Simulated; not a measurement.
# Preparing SiO2 (P3_221) as a host crystal, part 2 of 3

Aim: the runs on the perfect crystal SiO2 (P3_221) that a defect calculation needs first.

Plane-wave PAW DFT, PBEsol; relaxation of the host's cell and atoms (the session's first sound run).

So far. Step 3 (Dielectric tensors of the host): The principal values of the electronic dielectric tensor are 2.49, 2.49 and 2.52. The principal values of the static dielectric tensor are 4.62, 4.62 and 4.85.

## (5) Self-consistent run

This step: plane-wave PAW DFT, PBEsol; single point of the defect-free supercell, a test of its k-points.

System of this step: SiO2 (P3_221). The cell holds 72 atoms: 24 Si and 48 O. Cell: a = 9.896 Å, b = 9.896 Å, c = 10.882 Å, α = 90.0°, β = 90.0°, γ = 120.0°.

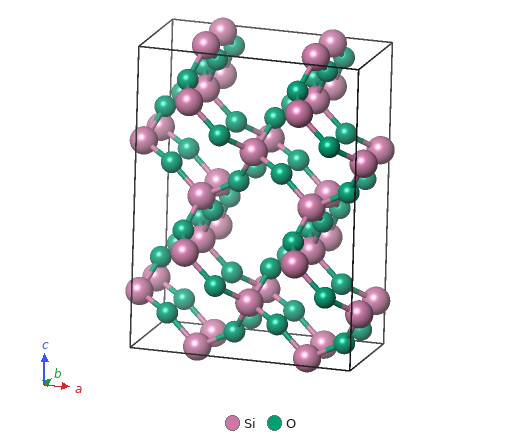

The cell of this step (silicon pink, oxygen teal). Some periodic images of atoms are drawn too.

pristine.sampling/input.yaml

```yaml
crystal:
  lattice:
    - [9.895973338, 0.0, 0.0]
    - [-4.947986669, 8.5701643059, 0.0]
    - [0.0, 0.0, 10.8824784213]
  atoms:
    - { symbol: Si, position: [0.0, 0.2351871553, 0.1666666666] }
    - { symbol: Si, position: [0.2648128447, 0.2648128447, 0.0] }
    - { symbol: Si, position: [0.2351871553, 0.0, 0.3333333334] }
    - { symbol: O, position: [0.0728038984, 0.3665324828, 0.2739032436] }
    - { symbol: O, position: [0.2937285843, 0.4271961016, 0.4405699104] }
    - { symbol: O, position: [0.1334675172, 0.2062714157, 0.107236577] }
    - { symbol: O, position: [0.2062714157, 0.1334675172, 0.392763423] }
    - { symbol: O, position: [0.4271961016, 0.2937285843, 0.0594300896] }
    - { symbol: O, position: [0.3665324828, 0.0728038984, 0.2260967564] }
    - { symbol: Si, position: [0.0, 0.2351871553, 0.6666666666] }
    - { symbol: Si, position: [0.2648128447, 0.2648128447, 0.5] }
    - { symbol: Si, position: [0.2351871553, 0.0, 0.8333333333] }
    - { symbol: O, position: [0.0728038984, 0.3665324828, 0.7739032436] }
    - { symbol: O, position: [0.2937285843, 0.4271961016, 0.9405699104] }
    - { symbol: O, position: [0.1334675172, 0.2062714157, 0.607236577] }
    - { symbol: O, position: [0.2062714157, 0.1334675172, 0.892763423] }
    - { symbol: O, position: [0.4271961016, 0.2937285843, 0.5594300896] }
    - { symbol: O, position: [0.3665324828, 0.0728038984, 0.7260967564] }
    - { symbol: Si, position: [0.0, 0.7351871553, 0.1666666666] }
    - { symbol: Si, position: [0.2648128447, 0.7648128447, 0.0] }
    - { symbol: Si, position: [0.2351871553, 0.5, 0.3333333334] }
    - { symbol: O, position: [0.0728038984, 0.8665324828, 0.2739032436] }
    - { symbol: O, position: [0.2937285843, 0.9271961016, 0.4405699104] }
    - { symbol: O, position: [0.1334675172, 0.7062714157, 0.107236577] }
    - { symbol: O, position: [0.2062714157, 0.6334675172, 0.392763423] }
    - { symbol: O, position: [0.4271961016, 0.7937285843, 0.0594300896] }
    - { symbol: O, position: [0.3665324828, 0.5728038984, 0.2260967564] }
    - { symbol: Si, position: [0.0, 0.7351871553, 0.6666666666] }
    - { symbol: Si, position: [0.2648128447, 0.7648128447, 0.5] }
    - { symbol: Si, position: [0.2351871553, 0.5, 0.8333333333] }
    - { symbol: O, position: [0.0728038984, 0.8665324828, 0.7739032436] }
    - { symbol: O, position: [0.2937285843, 0.9271961016, 0.9405699104] }
    - { symbol: O, position: [0.1334675172, 0.7062714157, 0.607236577] }
    - { symbol: O, position: [0.2062714157, 0.6334675172, 0.892763423] }
    - { symbol: O, position: [0.4271961016, 0.7937285843, 0.5594300896] }
    - { symbol: O, position: [0.3665324828, 0.5728038984, 0.7260967564] }
    - { symbol: Si, position: [0.5, 0.2351871553, 0.1666666666] }
    - { symbol: Si, position: [0.7648128447, 0.2648128447, 0.0] }
    - { symbol: Si, position: [0.7351871553, 0.0, 0.3333333334] }
    - { symbol: O, position: [0.5728038984, 0.3665324828, 0.2739032436] }
    - { symbol: O, position: [0.7937285843, 0.4271961016, 0.4405699104] }
    - { symbol: O, position: [0.6334675172, 0.2062714157, 0.107236577] }
    - { symbol: O, position: [0.7062714157, 0.1334675172, 0.392763423] }
    - { symbol: O, position: [0.9271961016, 0.2937285843, 0.0594300896] }
    - { symbol: O, position: [0.8665324828, 0.0728038984, 0.2260967564] }
    - { symbol: Si, position: [0.5, 0.2351871553, 0.6666666666] }
    - { symbol: Si, position: [0.7648128447, 0.2648128447, 0.5] }
    - { symbol: Si, position: [0.7351871553, 0.0, 0.8333333333] }
    - { symbol: O, position: [0.5728038984, 0.3665324828, 0.7739032436] }
    - { symbol: O, position: [0.7937285843, 0.4271961016, 0.9405699104] }
    - { symbol: O, position: [0.6334675172, 0.2062714157, 0.607236577] }
    - { symbol: O, position: [0.7062714157, 0.1334675172, 0.892763423] }
    - { symbol: O, position: [0.9271961016, 0.2937285843, 0.5594300896] }
    - { symbol: O, position: [0.8665324828, 0.0728038984, 0.7260967564] }
    - { symbol: Si, position: [0.5, 0.7351871553, 0.1666666666] }
    - { symbol: Si, position: [0.7648128447, 0.7648128447, 0.0] }
    - { symbol: Si, position: [0.7351871553, 0.5, 0.3333333334] }
    - { symbol: O, position: [0.5728038984, 0.8665324828, 0.2739032436] }
    - { symbol: O, position: [0.7937285843, 0.9271961016, 0.4405699104] }
    - { symbol: O, position: [0.6334675172, 0.7062714157, 0.107236577] }
    - { symbol: O, position: [0.7062714157, 0.6334675172, 0.392763423] }
    - { symbol: O, position: [0.9271961016, 0.7937285843, 0.0594300896] }
    - { symbol: O, position: [0.8665324828, 0.5728038984, 0.2260967564] }
    - { symbol: Si, position: [0.5, 0.7351871553, 0.6666666666] }
    - { symbol: Si, position: [0.7648128447, 0.7648128447, 0.5] }
    - { symbol: Si, position: [0.7351871553, 0.5, 0.8333333333] }
    - { symbol: O, position: [0.5728038984, 0.8665324828, 0.7739032436] }
    - { symbol: O, position: [0.7937285843, 0.9271961016, 0.9405699104] }
    - { symbol: O, position: [0.6334675172, 0.7062714157, 0.607236577] }
    - { symbol: O, position: [0.7062714157, 0.6334675172, 0.892763423] }
    - { symbol: O, position: [0.9271961016, 0.7937285843, 0.5594300896] }
    - { symbol: O, position: [0.8665324828, 0.5728038984, 0.7260967564] }
basis:
  ecutwfc: 420
  xc_grid: 2
hamiltonian:
  xc: pbesol
kpoints:
  mp_grid: { grid: [1, 1, 1], shift: [0.25, 0.25, 0.25] }
scf:
  occupations: { method: fermi_dirac, width: 0.01 }
  max_iter: 80
```

On the command line:

```console
$ dft run input.yaml --threads 8 --pin off --max-ram 22609MiB --backend cpu --events-out ev --progress --plain --runs-dir out
```

Numbers of over 12 decimals in the logs are rounded to 6 here.

What it wrote:

```text
[...]
Crystal: 72 atoms, lattice volume = 922.944 Å³
Basis set: ecut = 420 eV, 18049 PW (Γ), exchange–correlation on 144×144×150 points (8 copies of the dense FFT grid, shifted against one another)
Bands: 264, of which v1, the nominal top of the filled ones, is band 192 counted from 1 (191 counted from 0)
Symmetry: 8 space group operations
k-points: 1
[...]
SCF iter   1: F=—  HF=-41919.013319 eV  |F-HF|=—  |Δ(HF+E_count)|=         —  Δρ=1.18e-2  dr2=9.77e-1  ethr=1.77e-3  ⟨swp⟩=6.0  Hψ=1174  notcnv=0  defer=35
[...]
SCF iter   7: F=-41918.743906 eV  HF=-41918.743906 eV  |F-HF|=6.01e-8  |Δ(HF+E_count)|=   9.77e-8  Δρ=5.93e-6  dr2=2.22e-7  ethr=2.40e-10  ⟨swp⟩=3.0  Hψ=551  notcnv=0
SCF 1 converged in 7 iterations: F = -41918.743906 eV  dr2 = 2.22e-7
[...]
SCF converged after 7 iterations
Free energy (F): -41918.743906 eV
[...]
Internal energy: -41918.743906 eV  (E = F + TS)
E sigma→0 (E₀):  -41918.743906 eV
Fermi energy:    5.519252 eV
[...]
```

Run time: 5 s. Hardware: 8 threads of Arm Neoverse V2, shared host; peak memory 1.5 GiB; 36 s of CPU time.

Numbers from this step:

| Item | Value |
| --- | --- |
| energy over dense mesh | -1.36e-4 eV/atom |

## (6) Defect free supercell relaxed from its symmetric sites

This cell, the one that will hold the defects, is built from the relaxed host. Its coarser k-points can move the atoms a little, so it is relaxed from the symmetric sites, as the reference for the test of stability.

This step: plane-wave PAW DFT, PBEsol; relaxation of the defect-free supercell from its symmetric sites.

pristine.symmetric/input.yaml, as its differences from pristine.sampling/input.yaml of step 5:

```diff
@@ -88 +88,12 @@
   max_iter: 80
+output:
+  forces: true
+relax:
+  f_tol: 0.01
+  max_steps: 60
+  escape_saddle: false
+checkpoint:
+  write: "../pristine.symmetric.run"
+  compress: false
+  write_wavefunctions: false
+  write_every: 100000
```

What it wrote:

```text
[...]
Crystal: 72 atoms, lattice volume = 922.944 Å³
Basis set: ecut = 420 eV, 18049 PW (Γ), exchange–correlation on 144×144×150 points (8 copies of the dense FFT grid, shifted against one another)
Bands: 264, of which v1, the nominal top of the filled ones, is band 192 counted from 1 (191 counted from 0)
Symmetry: 8 space group operations
k-points: 1
[...]
SCF iter   1: F=—  HF=-41919.013319 eV  |F-HF|=—  |Δ(HF+E_count)|=         —  Δρ=1.18e-2  dr2=9.77e-1  ethr=1.77e-3  ⟨swp⟩=6.0  Hψ=1174  notcnv=0  defer=35
[...]
SCF iter   6: F=-41918.743906 eV  HF=-41918.743906 eV  |F-HF|=6.62e-7  |Δ(HF+E_count)|=   1.57e-5  Δρ=1.57e-5  dr2=1.59e-6  ethr=6.51e-10  ⟨swp⟩=4.0  Hψ=796  notcnv=0
SCF 1 converged in 6 iterations: F = -41918.743906 eV  dr2 = 1.59e-6
[...]
relax step   1: F+E_penalty+E_count = -41918.74390568 eV  Δ(F+E_penalty+E_count) = +0.000e0 eV  max|allowed force component| = 6.631e-3 eV/Å  Δτ_max = 0.0000 Å  (6 SCF iters, dr2 threshold 2.50e-6 eV, accepted)
[...]
SCF iter   3: F=-41918.743907 eV  HF=-41918.743906 eV  |F-HF|=1.54e-7  |Δ(HF+E_count)|=   1.42e-7  Δρ=2.14e-6  dr2=4.60e-8  ethr=2.60e-11  ⟨swp⟩=4.0  Hψ=721  notcnv=0
SCF 2 converged in 3 iterations: F = -41918.743907 eV  dr2 = 4.60e-8
relax step   2: F+E_penalty+E_count = -41918.74390660 eV  Δ(F+E_penalty+E_count) = -9.197e-7 eV  max|allowed force component| = 6.562e-3 eV/Å  Δτ_max = 0.0000 Å  (3 SCF iters, accepted)
SCF converged after 3 iterations
Free energy (F): -41918.743907 eV
[...]
Internal energy: -41918.743907 eV  (E = F + TS)
E sigma→0 (E₀):  -41918.743907 eV
Fermi energy:    5.519270 eV
[...]
--- Forces (eV/Å), atoms counted from 1 ---
  atom   1  Si     0.00300076     0.00060050    -0.00201603
  atom   2  Si     0.00164158     0.00319160    -0.00022018
  atom   3  Si    -0.00045989     0.00275294     0.00196241
  atom   4  O      0.00286524    -0.00621148    -0.00036491
  atom   5  O      0.00037525     0.00007934    -0.00041755
  atom   6  O     -0.00341080     0.00156296     0.00362970
  atom   7  O      0.00245483    -0.00181645    -0.00352007
  atom   8  O      0.00009601     0.00089037     0.00093235
  atom   9  O     -0.00656206    -0.00105027     0.00001475
  atom  10  Si     0.00300076     0.00060050    -0.00201603
  atom  11  Si     0.00164158     0.00319160    -0.00022018
  atom  12  Si    -0.00045989     0.00275294     0.00196241
  atom  13  O      0.00286524    -0.00621148    -0.00036491
  atom  14  O      0.00037525     0.00007934    -0.00041755
  atom  15  O     -0.00341080     0.00156296     0.00362970
  atom  16  O      0.00245483    -0.00181645    -0.00352007
  atom  17  O      0.00009601     0.00089037     0.00093235
  atom  18  O     -0.00656206    -0.00105027     0.00001475
  atom  19  Si     0.00300076     0.00060050    -0.00201603
  atom  20  Si     0.00164158     0.00319160    -0.00022018
  atom  21  Si    -0.00045989     0.00275294     0.00196241
  atom  22  O      0.00286524    -0.00621148    -0.00036491
  atom  23  O      0.00037525     0.00007934    -0.00041755
  atom  24  O     -0.00341080     0.00156296     0.00362970
  atom  25  O      0.00245483    -0.00181645    -0.00352007
  atom  26  O      0.00009601     0.00089037     0.00093235
  atom  27  O     -0.00656206    -0.00105027     0.00001475
  atom  28  Si     0.00300076     0.00060050    -0.00201603
  atom  29  Si     0.00164158     0.00319160    -0.00022018
  atom  30  Si    -0.00045989     0.00275294     0.00196241
  atom  31  O      0.00286524    -0.00621148    -0.00036491
  atom  32  O      0.00037525     0.00007934    -0.00041755
  atom  33  O     -0.00341080     0.00156296     0.00362970
  atom  34  O      0.00245483    -0.00181645    -0.00352007
  atom  35  O      0.00009601     0.00089037     0.00093235
  atom  36  O     -0.00656206    -0.00105027     0.00001475
  atom  37  Si     0.00300076     0.00060050    -0.00201603
  atom  38  Si     0.00164158     0.00319160    -0.00022018
  atom  39  Si    -0.00045989     0.00275294     0.00196241
  atom  40  O      0.00286524    -0.00621148    -0.00036491
[...]
atom  61  O      0.00245483    -0.00181645    -0.00352007
  atom  62  O      0.00009601     0.00089037     0.00093235
  atom  63  O     -0.00656206    -0.00105027     0.00001475
  atom  64  Si     0.00300076     0.00060050    -0.00201603
  atom  65  Si     0.00164158     0.00319160    -0.00022018
  atom  66  Si    -0.00045989     0.00275294     0.00196241
  atom  67  O      0.00286524    -0.00621148    -0.00036491
  atom  68  O      0.00037525     0.00007934    -0.00041755
  atom  69  O     -0.00341080     0.00156296     0.00362970
  atom  70  O      0.00245483    -0.00181645    -0.00352007
  atom  71  O      0.00009601     0.00089037     0.00093235
  atom  72  O     -0.00656206    -0.00105027     0.00001475
  max |Σ_I F_I| component: 7.35e-6 eV/Å
--- Relaxed structure (2 steps of the walk, 2 accepted, 0 SCFs on fresh bases) ---
  F+E_penalty+E_count = -41918.74390660 eV   max|allowed force component| = 6.562e-3 eV/Å
  atoms:
    - { symbol: Si, position: [-1.3877787807814457e-17, 0.235187, 0.166667] }
    - { symbol: Si, position: [0.2648128447, 0.2648128447, 5.011423375223618e-18] }
    - { symbol: Si, position: [0.2351871553, 0.0, 0.333333] }
    - { symbol: O, position: [0.072804, 0.366532, 0.273903] }
    - { symbol: O, position: [0.293729, 0.427196, 0.440570] }
    - { symbol: O, position: [0.133468, 0.206271, 0.107236577] }
    - { symbol: O, position: [0.206271, 0.133468, 0.392763] }
    - { symbol: O, position: [0.427196, 0.293729, 0.059430] }
    - { symbol: O, position: [0.366532, 0.072804, 0.226097] }
    - { symbol: Si, position: [-1.3877787807814457e-17, 0.235187, 0.666667] }
    - { symbol: Si, position: [0.2648128447, 0.2648128447, 0.500000] }
    - { symbol: Si, position: [0.2351871553, 0.0, 0.833333] }
    - { symbol: O, position: [0.072804, 0.366532, 0.773903] }
    - { symbol: O, position: [0.293729, 0.427196, 0.940570] }
    - { symbol: O, position: [0.133468, 0.206271, 0.607236577] }
    - { symbol: O, position: [0.206271, 0.133468, 0.892763] }
    - { symbol: O, position: [0.427196, 0.293729, 0.559430] }
    - { symbol: O, position: [0.366532, 0.072804, 0.726097] }
    - { symbol: Si, position: [0.0, 0.7351871553, 0.166667] }
    - { symbol: Si, position: [0.2648128447, 0.7648128447, 5.011423375223618e-18] }
    - { symbol: Si, position: [0.235187, 0.5, 0.333333] }
    - { symbol: O, position: [0.072804, 0.866532, 0.273903] }
    - { symbol: O, position: [0.293729, 0.927196, 0.440570] }
    - { symbol: O, position: [0.133468, 0.706271, 0.107236577] }
    - { symbol: O, position: [0.206271, 0.633468, 0.392763] }
    - { symbol: O, position: [0.427196, 0.793729, 0.059430] }
    - { symbol: O, position: [0.366532, 0.572804, 0.226097] }
    - { symbol: Si, position: [0.0, 0.7351871553, 0.666667] }
    - { symbol: Si, position: [0.2648128447, 0.7648128447, 0.500000] }
    - { symbol: Si, position: [0.235187, 0.5, 0.833333] }
    - { symbol: O, position: [0.072804, 0.866532, 0.773903] }
    - { symbol: O, position: [0.293729, 0.927196, 0.940570] }
    - { symbol: O, position: [0.133468, 0.706271, 0.607236577] }
    - { symbol: O, position: [0.206271, 0.633468, 0.892763] }
    - { symbol: O, position: [0.427196, 0.793729, 0.559430] }
    - { symbol: O, position: [0.366532, 0.572804, 0.726097] }
    - { symbol: Si, position: [0.5, 0.235187, 0.166667] }
    - { symbol: Si, position: [0.7648128447, 0.2648128447, 5.011423375223618e-18] }
    - { symbol: Si, position: [0.7351871553, 0.0, 0.333333] }
    - { symbol: O, position: [0.572804, 0.366532, 0.273903] }
    - { symbol: O, position: [0.793729, 0.427196, 0.440570] }
    - { symbol: O, position: [0.633468, 0.206271, 0.107236577] }
    - { symbol: O, position: [0.706271, 0.133468, 0.392763] }
    - { symbol: O, position: [0.927196, 0.293729, 0.059430] }
    - { symbol: O, position: [0.866532, 0.072804, 0.226097] }
    - { symbol: Si, position: [0.5, 0.235187, 0.666667] }
    - { symbol: Si, position: [0.7648128447, 0.2648128447, 0.500000] }
    - { symbol: Si, position: [0.7351871553, 0.0, 0.833333] }
    - { symbol: O, position: [0.572804, 0.366532, 0.773903] }
    - { symbol: O, position: [0.793729, 0.427196, 0.940570] }
    - { symbol: O, position: [0.633468, 0.206271, 0.607236577] }
    - { symbol: O, position: [0.706271, 0.133468, 0.892763] }
    - { symbol: O, position: [0.927196, 0.293729, 0.559430] }
    - { symbol: O, position: [0.866532, 0.072804, 0.726097] }
    - { symbol: Si, position: [0.5, 0.7351871553, 0.166667] }
    - { symbol: Si, position: [0.7648128447, 0.7648128447, 5.011423375223618e-18] }
    - { symbol: Si, position: [0.7351871553, 0.5, 0.333333] }
    - { symbol: O, position: [0.572804, 0.866532, 0.273903] }
    - { symbol: O, position: [0.793729, 0.927196, 0.440570] }
    - { symbol: O, position: [0.633468, 0.706271, 0.107236577] }
    - { symbol: O, position: [0.706271, 0.633468, 0.392763] }
    - { symbol: O, position: [0.927196, 0.793729, 0.059430] }
    - { symbol: O, position: [0.866532, 0.572804, 0.226097] }
    - { symbol: Si, position: [0.5, 0.7351871553, 0.666667] }
    - { symbol: Si, position: [0.7648128447, 0.7648128447, 0.500000] }
    - { symbol: Si, position: [0.7351871553, 0.5, 0.833333] }
    - { symbol: O, position: [0.572804, 0.866532, 0.773903] }
    - { symbol: O, position: [0.793729, 0.927196, 0.940570] }
    - { symbol: O, position: [0.633468, 0.706271, 0.607236577] }
    - { symbol: O, position: [0.706271, 0.633468, 0.892763] }
    - { symbol: O, position: [0.927196, 0.793729, 0.559430] }
    - { symbol: O, position: [0.866532, 0.572804, 0.726097] }
```

Run time: 7.7 s. Hardware: 8 threads; peak memory 1.5 GiB.

Hardly anything moved in the relaxation; the energy changed by under 0.2 meV an atom.

(Part 2 of 3 ends here.)

[Logs are printed without paths, hosts, clocks, repeated set-up lines and the standing remarks that a program may print on its own settings, such as how far it seeks lower states.]

[Hosts, paths, dates, database ids (printed as entryN), source tags and the programs' standing remarks are cut or masked in the printed files.]

[Runs of the host that timed out are not shown.]

[For some hosts the program warned that the k-mesh of the response run may be too coarse for force constants and the static dielectric constant; such warnings are not always shown.]
